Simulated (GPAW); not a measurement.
## Bands by layer and vacuum level of monolayer ZrS3

How far below the vacuum do the levels of monolayer ZrS3 lie, and where along the normal do they sit?

Calculated with GPAW 26.7.0; DFT, PBEsol, PAW datasets of GPAW, plane waves, scalar-relativistic.

### 1. The structure

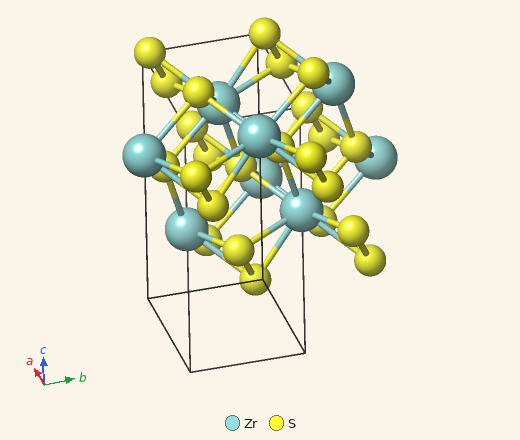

The starting structure, seen from a free direction (zirconium light teal, sulfur yellow). 2×2×1 cells are drawn.

Structure file:

```cif
data_structure
_symmetry_space_group_name_H-M 'P 1'
_symmetry_Int_Tables_number 1
_cell_length_a 5.1785
_cell_length_b 3.6516
_cell_length_c 9.1979
_cell_angle_alpha 90.000
_cell_angle_beta 97.422
_cell_angle_gamma 90.000
_cell_volume 172.47
loop_
_atom_site_label
_atom_site_type_symbol
_atom_site_fract_x
_atom_site_fract_y
_atom_site_fract_z
_atom_site_occupancy
Zr1 Zr 0.71524 0.25000 0.34821 1
Zr2 Zr 0.28476 0.75000 0.65179 1
S3 S 0.47662 0.75000 0.17619 1
S4 S 0.52338 0.25000 0.82381 1
S5 S 0.76214 0.75000 0.55279 1
S6 S 0.23786 0.25000 0.44721 1
S7 S 0.12574 0.25000 0.82409 1
S8 S 0.87426 0.75000 0.17591 1
```

### 2. The crystal that the slab is cut from

The crystal itself, as given and without relaxation, is the reference for what the surface changes.

Contents of run.py:

```python
import json
import numpy as np
from ase import Atoms
from ase.parallel import paropen
from gpaw import GPAW, PW, FermiDirac, Mixer, MixerDif, setup_paths

setup_paths.insert(0, '.')
atoms = Atoms(['Zr', 'Zr', 'S', 'S', 'S', 'S', 'S', 'S'],
              cell=[[5.178484, 0.0, 0.0], [0.0, 3.651625, 0.0], [-1.188218, 0.0, 9.120816]],
              scaled_positions=[[0.715242, 0.25, 0.348213], [0.284758, 0.75, 0.651787], [0.476616, 0.75, 0.176187], [0.523384, 0.25, 0.823813], [0.762136, 0.75, 0.552794], [0.237864, 0.25, 0.447206], [0.125736, 0.25, 0.824094], [0.874264, 0.75, 0.175906]],
              pbc=(True, True, True))
params = dict(mode=PW(420),
              xc='PBEsol',
              kpts={'size': (6, 6, 4), 'gamma': True},
              occupations=FermiDirac(0.02),
              nbands=-4,
              maxiter=200,
              txt='gs.txt')
atoms.calc = calc = GPAW(**params)
atoms.get_potential_energy()
ef = calc.get_fermi_level()
nk, ns = len(calc.get_ibz_k_points()), calc.get_number_of_spins()
out = dict(free=atoms.get_potential_energy(force_consistent=True), ef=ef, nel=calc.get_number_of_electrons(), cell=atoms.cell[:], frac=atoms.get_scaled_positions(wrap=False),
           eig=[[calc.get_eigenvalues(k, s) for k in range(nk)] for s in range(ns)], forces=atoms.get_forces(apply_constraint=False))
with paropen('out.json', 'w') as f:
    json.dump(out, f, default=lambda a: a.tolist())
```

Launch:

```bash
gpaw-setup -f PBEsol Zr > setup.log
gpaw-setup -f PBEsol S > setup.log
OMP_NUM_THREADS=1 mpirun -n 4 gpaw python run.py > run.log
```

Numbers of over 12 decimals in the logs are rounded to 6 here.

What it wrote:

```text
__  _  _
 | _ |_)|_||  |
 |__||  | ||/\| - 26.7.0

units:  Angstrom and eV
cores:  4
OpenMP: True

Versions:

Paths:

Git-hashes:

OMP_NUM_THREADS: 1

Environment variables:
  GPAW_CPUPY:          False
  GPAW_DEBUG:          False
  GPAW_MPI_BACKEND:    cgpaw
  GPAW_MPI_OPTIONS:    None
  GPAW_NO_C_EXTENSION: False
  GPAW_NO_GPU_MPI:     False
  GPAW_TRACE:          False
  GPAW_USE_GPUS:       False

Input parameters:
  mode=PW(ecut=420.0),
  kpts=MonkhorstPack(size=(6, 6, 4), gamma=True),
  maxiter=200,
  nbands=-4,
  occupations=Occupations(name='fermi-dirac', width=0.02, fixmagmom=False),
  xc=XC(name='PBEsol')

Diagonalizing LCAO Hamiltonian
Converting LCAO to pw mode

       S    S
           Zr
                 S

          S
                Zr
               S    S

Atoms  # Å, Bohr magnetons
|   | symbol |         x |        y |        z |    initial magnetic moments |
|---|--------|-----------|----------|----------|-----------------------------|
| 0 |     Zr |  3.290116 | 0.912906 | 3.175987 | ( 0.0000,  0.0000,  0.0000) |
| 1 |     Zr |  0.700150 | 2.738719 | 5.944829 | ( 0.0000,  0.0000,  0.0000) |
| 2 |      S |  2.258800 | 2.738719 | 1.606969 | ( 0.0000,  0.0000,  0.0000) |
| 3 |      S |  1.731466 | 0.912906 | 7.513847 | ( 0.0000,  0.0000,  0.0000) |
| 4 |      S |  3.289869 | 2.738719 | 5.041932 | ( 0.0000,  0.0000,  0.0000) |
| 5 |      S |  0.700397 | 0.912906 | 4.078884 | ( 0.0000,  0.0000,  0.0000) |
| 6 |      S | -0.328081 | 0.912906 | 7.516410 | ( 0.0000,  0.0000,  0.0000) |
| 7 |      S |  4.318347 | 2.738719 | 1.604406 | ( 0.0000,  0.0000,  0.0000) |

Unit cell  # Å
| periodic |         x |        y |        z |  lengths |    angles |
|----------|-----------|----------|----------|----------|-----------|
|      yes |  5.178484 | 0.000000 | 0.000000 | 5.178484 | 90.000000 |
|      yes |  0.000000 | 3.651625 | 0.000000 | 3.651625 | 97.422429 |
|      yes | -1.188218 | 0.000000 | 9.120816 | 9.197888 | 90.000000 |

Number of symmetries: 2
Symmetry operations  # r_c * U_cc + t_c -> r_c
|   | kind |            matrix            |
|---|------|------------------------------|
| 0 |  E   |  1, 0, 0,  0, 1, 0,  0, 0, 1 |
| 1 |  i   | -1, 0, 0,  0,-1, 0,  0, 0,-1 |

BZ-sampling:
  Number of BZ points: 144
  Number of IBZ points: 76

  Monkhorst-Pack size: [6, 6, 4]
  Monkhorst-Pack shift: [0.083333, 0.083333, 0.125]

K-points  # in reciprocal-cell coordinates
|     |                                coordinates |     weight |
|-----|--------------------------------------------|------------|
|   0 | (  0.00000000,   0.00000000,   0.00000000) | 0.00694444 |
|   1 | (  0.00000000,   0.00000000,   0.25000000) | 0.01388889 |
|   2 | (  0.00000000,   0.00000000,   0.50000000) | 0.00694444 |
|   3 | (  0.00000000,   0.16666667,  -0.25000000) | 0.01388889 |
|   4 | (  0.00000000,   0.16666667,   0.00000000) | 0.01388889 |
|   5 | (  0.00000000,   0.16666667,   0.25000000) | 0.01388889 |
|   6 | (  0.00000000,   0.16666667,   0.50000000) | 0.01388889 |
|   7 | (  0.00000000,   0.33333333,  -0.25000000) | 0.01388889 |
|   8 | (  0.00000000,   0.33333333,   0.00000000) | 0.01388889 |
|   9 | (  0.00000000,   0.33333333,   0.25000000) | 0.01388889 |
| ... |                                            |            |
|  75 | (  0.50000000,   0.50000000,   0.50000000) | 0.00694444 |

Plane wave coefficients: 3392
Cutoff: 420.0 eV

Spin-components: 1 (collinear spins)
Bands:           34
Projectors:      42
Spin-degeneracy: 2
Datatype:        complex128

  Storage: CPU
  Wave functions: 140_114_816 bytes (35_028_704 per core)
  Projectors: 115_388_672 bytes (28_847_168 per core)

Parallelization:
  kpt:    4
  domain: 1
  band:   1

Density:
  Valence electrons: 60.0
  Components: 1
  Grid points: [25 18 45]
  Charge: 0.0  # |e|

Potential:
  Grid points: [25 18 45]

species:
  Zr:
    name:    Zirconium
    Z:       40.0
    valence: 12
    core:    28
    charge:  0.0  # [|e|]
    compensation charges:
      type: gauss
      rc: 0.40  # [Å]
      lmax: 2
    cutoffs:
      filter: 2.39  # [Å]
      core: 1.59  # [Å]
    projectors
    | kind |    occ | energy [eV] | rcut [Å] |
    |------|--------|-------------|----------|
    |   4s |  2.000 |     -54.429 |    1.323 |
    |   5s |  2.000 |      -4.463 |    1.323 |
    |   4p |  6.000 |     -32.434 |    1.334 |
    |   5p |  0.000 |      -1.454 |    1.334 |
    |   4d |  2.000 |      -3.613 |    1.244 |
    |    d |        |      23.598 |    1.244 |

    Using partial waves for Zr as LCAO basis

  S:
    name:    Sulfur
    Z:       16.0
    valence: 6
    core:    10
    charge:  0.0  # [|e|]
    compensation charges:
      type: gauss
      rc: 0.24  # [Å]
      lmax: 2
    cutoffs:
      filter: 1.77  # [Å]
      core: 1.66  # [Å]
    projectors
    | kind |    occ | energy [eV] | rcut [Å] |
    |------|--------|-------------|----------|
    |   3s |  2.000 |     -17.192 |    0.974 |
    |   3p |  4.000 |      -6.978 |    0.979 |
    |    s |        |      10.020 |    0.974 |
    |    p |        |      20.234 |    0.979 |
    |    d |        |       0.000 |    0.900 |

    Using partial waves for S as LCAO basis

Reference energy: -260716.897740  # eV

eigensolver:
  PPCG
  Converge bands: occupied
  niter=2

density mixing:
  MSR1-Mixer
  Pratt-step length: 0.05
  Maximum mixing coefficient: 0.75
  Old densities: 10
  SVD Regularization: 0.005
  Good broyden scale: 1.0
  Trust region scale: 1.0
  Backstep threshold: 4.0
  History deletion threshold: 6.0
  Fourier metric: weight=20.0, sigma=0.015

occupation numbers:
  Fermi-Dirac:
    width: 0.0200  # eV

poisson solver:
  ecut: 3360.0  # eV

xc functional:
  name: PBEsol with 2 nearest neighbor stencil

Initialization done in: 3.958 s

convergence criteria:
- Maximum [total energy] change in last 3 cyles: 0.0005 eV / valence electron
- Maximum integral of absolute [dens]ity change: 0.0001 electrons / valence electron
- Maximum integral of absolute [eigenst]ate change: 4e-08 eV^2 / valence electron
maximum number of iterations: 200

SCF iterations
|iter     |     time |      energy | eigst |  dens |
|---------|----------|-------------|-------|-------|
|iter:   1|       0s |  -53.276051 | +0.36 |       |
|iter:   2|       4s |  -53.152312 | -1.23 | -1.09 |
|iter:   3|       8s |  -52.444108 | -0.84 | -1.14 |
|iter:   4|      12s |  -52.402347 | -0.75 | -1.50 |
|iter:   5|      15s |  -52.211819 | -1.40 | -1.61 |
|iter:   6|      19s |  -52.216219 | -2.42 | -2.01 |
|iter:   7|      22s |  -52.214474c| -3.43 | -2.41 |
|iter:   8|      26s |  -52.214459c| -3.73 | -2.92 |
|iter:   9|      30s |  -52.214365c| -4.98 | -3.29 |
|iter:  10|      34s |  -52.214358c| -5.26 | -3.71 |
|iter:  11|      37s |  -52.214357c| -6.55 | -4.18c|
|iter:  12|      41s |  -52.214357c| -7.12 | -4.61c|
|iter:  13|      43s |  -52.214357c| -7.73c| -5.15c|

Converged in 13 steps
SCF loop duration: 45.997 s (3.538 s/step)
Energy contributions relative to reference atoms: (reference = -260716.897740)

Energy contributions:
  Kinetic:          35.176563
  Coulomb:         -41.128431
  Zero:              0.627048
  External:          0.000000
  Xc:              -46.889536
  Entropy:          -0.000000
  Spinorbit:         0.000000
  ----------------------------
  Free energy:     -52.214357
  Extrapolated:    -52.214357

dipole moment: (0.000003, 0.000003, 0.000007)  # |e|*Ang

Fermi level: 5.604
Eigenvalues  # (at kpt = [0.000, 0.000, 0.000])
| band index |      eig [eV] | occ [0-2] |
|------------|---------------|-----------|
|          0 |       -43.336 |     2.000 |
|        ... |               |           |
|         22 |         3.284 |     2.000 |
|         23 |         4.200 |     2.000 |
|         24 |         4.732 |     2.000 |
|         25 |         4.735 |     2.000 |
|         26 |         4.785 |     2.000 |
|         27 |         4.864 |     2.000 |
|         28 |         5.072 |     2.000 |
|         29 |         5.168 |     2.000 |
|         30 |         6.317 |     0.000 |
|         31 |         6.712 |     0.000 |
|         32 |         8.519 |     0.000 |
|         33 |         8.610 |     0.000 |

Gap: 1.049 eV
Transition (v -> c):
  (s=0, k=23, n=29, [0.17, 0.00, 0.00]) -> (s=0, k=2, n=30, [0.00, 0.00, 0.50])
Direct/indirect transitions are different
Direct gap: 1.093 eV
Transition at: (s=0, k=2, n=29, [0.00, 0.00, 0.50])

Forces  # eV/Ang
|        x |        y |        z |
|----------|----------|----------|
|  0.00274 |  0.00000 |  0.04414 |  # Zr   0
| -0.00274 | -0.00000 | -0.04414 |  # Zr   1
| -0.26878 |  0.00000 |  0.19061 |  # S    2
|  0.26878 | -0.00000 | -0.19061 |  # S    3
| -0.00031 | -0.00000 | -0.01641 |  # S    4
|  0.00031 |  0.00000 |  0.01641 |  # S    5
| -0.26779 |  0.00000 | -0.20298 |  # S    6
|  0.26779 | -0.00000 |  0.20298 |  # S    7

Force computation time: 0.413  # s
```

It took 53 s on 4 MPI ranks of Intel Xeon 6975P-C (Granite Rapids), shared host; 3.5 min of CPU time.

A gap read on the k-mesh alone can miss the band edges.

Numbers from this step:

```
free energy       : -52.2144 eV
Fermi energy      : 5.604 eV
gap on the k-mesh : 1.049 eV
```

At this level the gap is 1.05 eV on the k-mesh of the self-consistent run, which can miss the band edges.

[end of part 1 of 3]

[Logs are printed without paths, hosts, clocks, repeated set-up lines and the standing remarks that a program may print on its own settings, such as how far it seeks lower states.]

[Hosts, paths, dates, database ids (printed as entryN), source tags and the programs' standing remarks are cut or masked in the printed files.]

[Maps of the electrostatic potential energy from the unnamed code leave out the sawtooth potential of an applied field or a dipole correction, so their vacuum need not be flat; work functions include it.]
